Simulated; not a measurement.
# Al_Zn (0) in a 54-atom cell of ZnS (F-43m), part 2 of 2

How does the lattice of ZnS (F-43m) respond to Al_Zn at charge 0, and which states lie at the filling edge? The model is a cell of 54 host atoms with 1 Zn taken out and 1 Al put in.

Plane-wave PAW DFT, r2SCAN; relaxation and single points of a defect supercell.

So far: The structure; Relaxing the atoms, r2SCAN.

### 2. Relaxing the atoms, r2SCAN (continued)

Level of this step: plane-wave PAW DFT, r2SCAN; relaxation of all atoms of a defect supercell; PAW set soft_1.

The steps of the relaxation:

```
step  energy less that of the first step (eV)  largest force component (eV/Å)
   1                                   0.0000                          1.0349
   2                                  -0.5093                          0.5228
   3                                  -0.7190                          0.0486
   4                                  -0.7213                          0.0248
   5                                  -0.7190                          0.0314
   6                                  -0.7220                          0.0024
```

Relaxation step 5 was tried and not accepted.

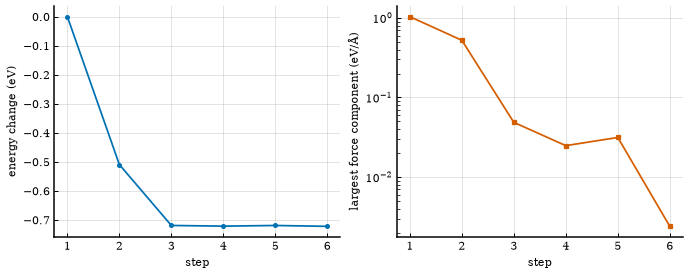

Energy and largest force along the relaxation.

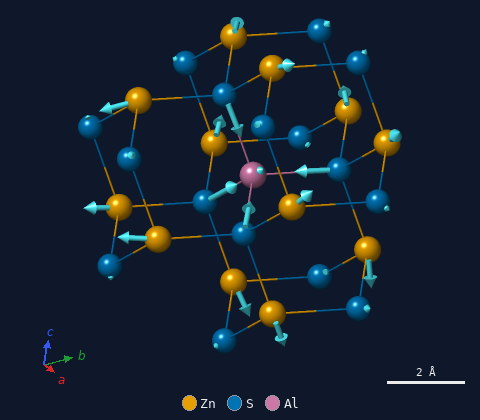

Displacements in the relaxation from the typed sites near the centre, exaggerated, the mean shift taken out; the longest in the cell stands for 0.07 Å.

The atoms that moved most (Å, from the sites as typed, ahead of the random displacement, the mean shift of all atoms taken out):

```
atom      dx      dy      dz  length
 S22   0.040   0.040   0.040   0.069
 S40   0.032  -0.028  -0.029   0.051
 S28  -0.028   0.032  -0.028   0.051
 S24  -0.028  -0.028   0.032   0.051
Zn37  -0.031   0.017  -0.022   0.041
 Zn5  -0.021   0.017  -0.031   0.041
Zn35   0.017  -0.022  -0.031   0.041
Zn25   0.017  -0.031  -0.021   0.041
```

The largest force component ends at 0.0024 eV/Å, within the tolerance of 0.02 eV/Å. The energy fell by 0.72 eV, counted from the randomly displaced start.

Neighbours of Al47 at the end:

```
atom  distance (Å)
 S22         2.277
 S24         2.279
 S28         2.279
 S40         2.279
Zn43         3.825
Zn11         3.825
Zn53         3.825
 Zn5         3.839
Zn25         3.839
 Zn9         3.839
Zn37         3.839
Zn35         3.839
Zn51         3.839
Zn29         3.848
Zn41         3.849
Zn45         3.849
```

### 3. Single point

The relaxed structure is kept and the sampling changed to a 2×2×2 shifted mesh. This run also reports how far each state near the gap is spread, and the spin density at the nuclei.

The sampling is now a 2×2×2 shifted mesh.

q0_M1.point/input.yaml

```yaml
crystal:
  checkpoint: "../q0_M1.relax.run"
  host: checkpoint
basis:
  ecutwfc: 500
  xc_grid: 2
hamiltonian:
  xc: r2scan
  pseudopotentials: { kind: paw, paw: { folder: soft_1 } }
kpoints:
  mp_grid: { grid: [2, 2, 2], shift: [0.5, 0.5, 0.5] }
magnetization:
  spin_polarized: true
  initial_magnetization: 1
  spin_locking: { lock_magnetization: hard }
scf:
  occupations: { method: fermi_dirac, width: 0.01 }
  max_iter: 80
output:
  forces: true
  eigenvalues: true
  charged_corrections:
    epsilon: 6.09
    static_epsilon: 9.21
    defect_position: [0.666667, 0.333333, 0.666667]
  eigenstates: { localisation: true }
  populations: true
  efg: {}
checkpoint:
  read: "../q0_M1.relax.run"
  write: "../q0_M1.point.run"
  compress: false
  write_wavefunctions: false
  write_every: 100000
```

Started as:

```bash
dft run input.yaml --threads 8 --pin off --max-ram 15073MiB --backend cpu --events-out ev --progress --plain --runs-dir out
```

Numbers of over 12 decimals in the logs are rounded to 6 here.

What it wrote:

```text
[...]
crystal.checkpoint: the structure is that of <dir>, a `relax` run, at its step 6: its result, under r2scan at a charge of 0 e; 54 atoms read, 0 with a starting moment; crystal.structure_sha256 for this input is
[...]
Crystal: 54 atoms, lattice volume = 1057.178 Å³
Basis set: ecut = 500 eV, 26813 PW (Γ), exchange–correlation on 180×180×180 points (8 copies of the dense FFT grid, shifted against one another)
Bands: 293, of which v1, the nominal top of the filled ones, is band 239 counted from 1 (238 counted from 0)
Symmetry: 1 space group operations
[...]
k-points: 4 of 8 (time reversal used)
[...]
Stability of the state it starts from, as read at its close in the collinear treatment: not read, because the mixer in use, unlike msr1, does not test its closes by its own steps (another_mixer); its run was given moments
Starting moments: Σ|m| = 1 μB on 54 of 54 sites; this step starts from the density that it was given
[...]
SCF iter  12: F=-111516.365624 eV  HF=-111516.365624 eV  |F-HF|=7.92e-9  |Δ(HF+E_count)|=   1.18e-8  Δρ=9.24e-7 (↑8.61e-7 ↓9.24e-7)  dr2=2.52e-8  dr2_τ=1.21e-10  dr2_m=2.17e-10  M=1.000 μB ∫|m|=1.023 μB  ethr=9.11e-12  ⟨swp⟩=3.0  Hψ=6184  notcnv=0
SCF 1 converged in 12 iterations: F = -111516.365624 eV  dr2 = 2.52e-8
[...]
this state was not tested for a lower state beside it, because the mixer in use, unlike msr1, does not test its closes by its own steps (another_mixer; see scf.mixing.algorithm and scf.lower_state_search)
SCF converged after 12 iterations
Magnetization: 1.0000 μB (239.0000 up, 238.0000 down)
Absolute magnetization: 1.0318 μB (∫|ρ↑−ρ↓|, with the PAW one-centre terms)
[...]
Per-site moments (μB) at R_I (Å): [(0.00371395, 0.959685), (0.00872777, 0.959681), (0.00349517, 0.957182), [... 51 left out ...]
Free energy (F): -111516.365624 eV
[...]
Internal energy: -111516.360658 eV  (E = F + TS)
E sigma→0 (E₀):  -111516.363141 eV
Entropy (-TS):   -0.004966 eV (-0.092 meV/atom)
Fermi energy:    9.006647 (↑ 9.331305, ↓ 7.076740) eV
[...]
--- Forces (eV/Å), atoms counted from 1 ---
  atom   1  Zn     0.03167526     0.00664024     0.03216135
  atom   2  S     -0.03361099    -0.05043576    -0.03615301
  [... 2 atoms left out ...]
  atom   5  Zn     0.04632123     0.01323372     0.09677078
  [... 5 atoms left out ...]
  atom  11  Zn     0.01403584    -0.00443165    -0.00432850
  [... 10 atoms left out ...]
  atom  22  S     -0.07145107    -0.07106979    -0.07054152
  [... 1 atom left out ...]
  atom  24  S     -0.00846454    -0.00861507    -0.09012041
  [... 3 atoms left out ...]
  atom  28  S     -0.00811274    -0.08989037    -0.00850512
  [... 8 atoms left out ...]
  atom  37  Zn     0.09541564     0.01218997     0.04843222
  [... 2 atoms left out ...]
  atom  40  S     -0.08830340    -0.00794654    -0.00744795
  [... 2 atoms left out ...]
  atom  43  Zn    -0.00508751    -0.00393859     0.01494825
  [... 3 atoms left out ...]
  atom  47  Al     0.08611369     0.08764522     0.08694783
  [... 5 atoms left out ...]
  atom  53  Zn    -0.00482113     0.01527139    -0.00402917
  [... 1 atom left out ...]
  max |Σ_I F_I| component: 1.63e-3 eV/Å
--- PAW observables at the nuclei: V_zz in 10²¹ V/m², potentials from the cell's mean, atoms counted from 1 ---
  [... 8 lines on atoms farther from the defect left out ...]
  atom   5  Zn V_zz =    +2.114263   η = 0.2785   by run symmetry: allowed
            electrostatic potential = -3942.355283 V   contact ρ = 169879.007758 e/Å³   contact ρ_s (e/Å³): all electrons +1.271482, valence +1.279922
  [... 10 lines on atoms farther from the defect left out ...]
  atom  11  Zn V_zz =    +1.834817   η = 0.3123   by run symmetry: allowed
[...]
atom  22  S  V_zz =    +2.370224   η = 0.0024   by run symmetry: allowed
[...]
atom  24  S  V_zz =    +2.340011   η = 0.0786   by run symmetry: allowed
[...]
atom  28  S  V_zz =    +2.340993   η = 0.0788   by run symmetry: allowed
[...]
atom  37  Zn V_zz =    +2.120809   η = 0.2679   by run symmetry: allowed
[...]
atom  40  S  V_zz =    +2.337125   η = 0.0772   by run symmetry: allowed
[...]
atom  43  Zn V_zz =    +1.832707   η = 0.3072   by run symmetry: allowed
[...]
atom  47  Al V_zz =    -0.166341   η = 0.0113   by run symmetry: allowed
[...]
atom  53  Zn V_zz =    +1.831529   η = 0.3069   by run symmetry: allowed
[...]
--- Band table (eV; the first three rows and the last of 8) ---
[...]
[... further k-points left out ...]
--- Löwdin populations: 54 sites ---
  site symbol       q [e]    m [muB]
     0     Zn     10.6787     0.0074
     1      S      7.1263     0.0066
  [... 2 atoms left out ...]
     4     Zn     10.6877     0.0187
  [... 5 atoms left out ...]
    10     Zn     10.6841     0.0138
  [... 10 atoms left out ...]
    21      S      6.8472     0.0059
  [... 1 atom left out ...]
    23      S      6.8452     0.0095
  [... 3 atoms left out ...]
    27      S      6.8452     0.0095
  [... 8 atoms left out ...]
    36     Zn     10.6877     0.0187
  [... 2 atoms left out ...]
    39      S      6.8453     0.0095
  [... 2 atoms left out ...]
    42     Zn     10.6840     0.0138
  [... 3 atoms left out ...]
    46     Al      2.5265     0.1342
  [... 5 atoms left out ...]
    52     Zn     10.6841     0.0138
  [... 1 atom left out ...]
  spilling = 0.011226 (of n_electrons = 477.000000)
```

It took 3.6 min on 8 threads of Arm Neoverse V2, shared host; peak memory 13 GiB; 26 min of CPU time.

The column dr2 measures how far the density is from self-consistency, as an energy; F and HF (Harris–Foulkes) agree once it is small.

Under r2SCAN at a 2×2×2 shifted mesh the largest force component on this structure is 0.10 eV/Å.

From eigenstates.tsv, first k-point; energies on the run's zero. The participation number counts the atoms that a state is spread over, of 54; bands count from 0.

```
spin  band  energy (eV)  occupation  participation  largest share on  share
down   232        4.861        1.00           36.4                S6   0.04
down   233        4.978        1.00           39.4               S14   0.05
down   234        5.043        1.00           40.7                S2   0.04
down   235        5.043        1.00           40.7               S16   0.04
down   236        5.457        1.00           38.8                S8   0.04
down   237        5.457        1.00           38.8               S18   0.04
down   238        8.689        0.00           52.9              Al47   0.02
down   239        9.381        0.00           44.5              Al47   0.05
down   240        9.579        0.00           47.4              Zn11   0.03
down   241        9.605        0.00           28.8              Al47   0.10
down   242        9.605        0.00           28.8              Al47   0.10
  up   234        5.036        1.00           40.7               S32   0.04
  up   235        5.036        1.00           40.7               S16   0.04
  up   236        5.451        1.00           38.8                S8   0.04
  up   237        5.451        1.00           38.8               S18   0.04
  up   238        8.635        1.00           52.3              Al47   0.03
  up   239        9.289        0.98           38.6              Al47   0.07
  up   240        9.526        0.00           43.8              Zn11   0.03
  up   241        9.537        0.00           26.7              Al47   0.11
  up   242        9.538        0.00           26.7              Al47   0.11
  up   243        9.655        0.00           45.4              Al47   0.06
  up   244        9.762        0.00           41.3              Al47   0.07
```

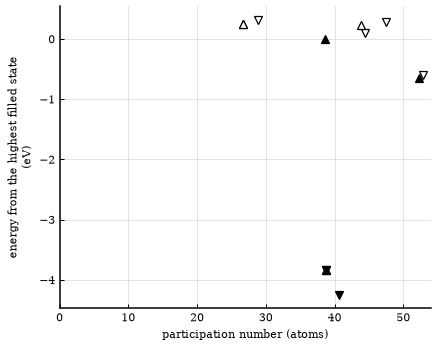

States next to the filling edge at the first k-point: energy against spread. Filled marks are occupied, open marks empty; triangles up and down are the spins.

Valence electrons by atom (Löwdin), nearest atoms first, with the excess over far atoms of the same element, which can also hold differences between inequivalent host sites (the log counts sites from 0):

```
atom  distance from the centre (Å)  electrons  excess
Al47                          0.01      2.527       -
 S22                          2.27      6.847  -0.282
 S24                          2.28      6.845  -0.284
 S40                          2.28      6.845  -0.284
 S28                          2.29      6.845  -0.284
Zn43                          3.83     10.684   0.004
Zn11                          3.83     10.684   0.004
Zn53                          3.83     10.684   0.004
```

The atoms' spheres hold 0.33 of the 1 μB, none over 0.03 μB.

Isotropic hyperfine couplings from the contact spin densities (Fermi contact term with core polarisation, no dipolar part), the largest:

```
atom  isotope  distance from the centre (Å)  contact spin density (e/Å³)  A (MHz)
Al47     27Al                          0.01                        0.722    124.7
 S24      33S                          2.28                         1.08     54.9
 S28      33S                          2.29                         1.08     54.8
 S40      33S                          2.28                         1.08     54.8
Zn51     67Zn                          3.84                         1.28     53.0
Zn37     67Zn                          3.83                         1.27     52.9
 Zn9     67Zn                          3.84                         1.27     52.9
Zn25     67Zn                          3.84                         1.27     52.9
 Zn5     67Zn                          3.84                         1.27     52.8
Zn35     67Zn                          3.84                         1.27     52.8
```

From the caveats of place-levels on the r2SCAN run of this state at a 2×2×2 shifted mesh, each cut to its opening words:

- charge 0 (1 μB): a band-filling correction moves a carrier to the host's band edge, which changes its energy by -0.692 eV
- charge 0 (1 μB): its moments are held at its close (magnetization.spin_locking), by a field of 0.321 eV a Bohr magneton, and its energy and levels are of the state that this [...]
- charge 0 (1 μB): flagged: stability check not made

### 4. Outcome

| Property | Result |
| --- | --- |
| charge | 0 |
| total moment | 1.00 μB, locked in the input |
| energy gained in the first finished relaxation of this state as set up | 0.72 eV, from the randomly displaced start |
| largest displacement from the ideal sites | 0.07 Å |
| neighbours of Al47 | S 2.28, S 2.28, S 2.28, S 2.28, Zn 3.83, Zn 3.83, Zn 3.83, Zn 3.84, Zn 3.84, Zn 3.84, Zn 3.84, Zn 3.84, Zn 3.84, Zn 3.85 Å |
| move of Al47 off its site | 0.01 Å |
| states at the filling edge | filled in part |

What this shows: At charge 0 the cell relaxes by 0.72 eV from its start (a figure that depends in part on that start) in its first finished relaxation; after the last one (r2SCAN) atoms stand up to 0.07 Å from the ideal sites. place-levels (r2SCAN) holds charge 0 at 1 μB, and puts (+1/0) at 2.70 eV (with band filling) (no change of the lowest state) and (0/−1) at 2.70 eV (with band filling) (no change of the lowest state) above the valence top, with a gap of 2.70 eV. The energy fell by 0.722 eV from the randomly displaced start; against the sites as typed, S22 ends farthest off, by 0.07 Å, once the mean shift is taken out. Under r2SCAN at a 2×2×2 shifted mesh, some levels at the filling edge are filled in part, under a smearing of 0.01 eV. Under r2SCAN at a 2×2×2 shifted mesh, the place-levels run that reads this state adds a band-filling term of -0.69 eV, which it does where it finds carriers beyond a band edge of the host. Under r2SCAN the spin or a carrier reads as spread out; as far as it is, those hyperfine couplings shrink as the cell grows and aren't those of a centre alone. Limits: r2SCAN makes the gap too small and tends to spread out bound carriers.

[Logs are printed without paths, hosts, clocks, repeated set-up lines and the standing remarks that a program may print on its own settings, such as how far it seeks lower states.]

[Hosts, paths, dates, database ids (printed as entryN), source tags and the programs' standing remarks are cut or masked in the printed files.]

[A defect's name tells the site on which it was built; relaxed atoms can leave that site.]

[For some hosts the program warned that the k-mesh of the response run may be too coarse for force constants and the static dielectric constant; such warnings are not shown here.]
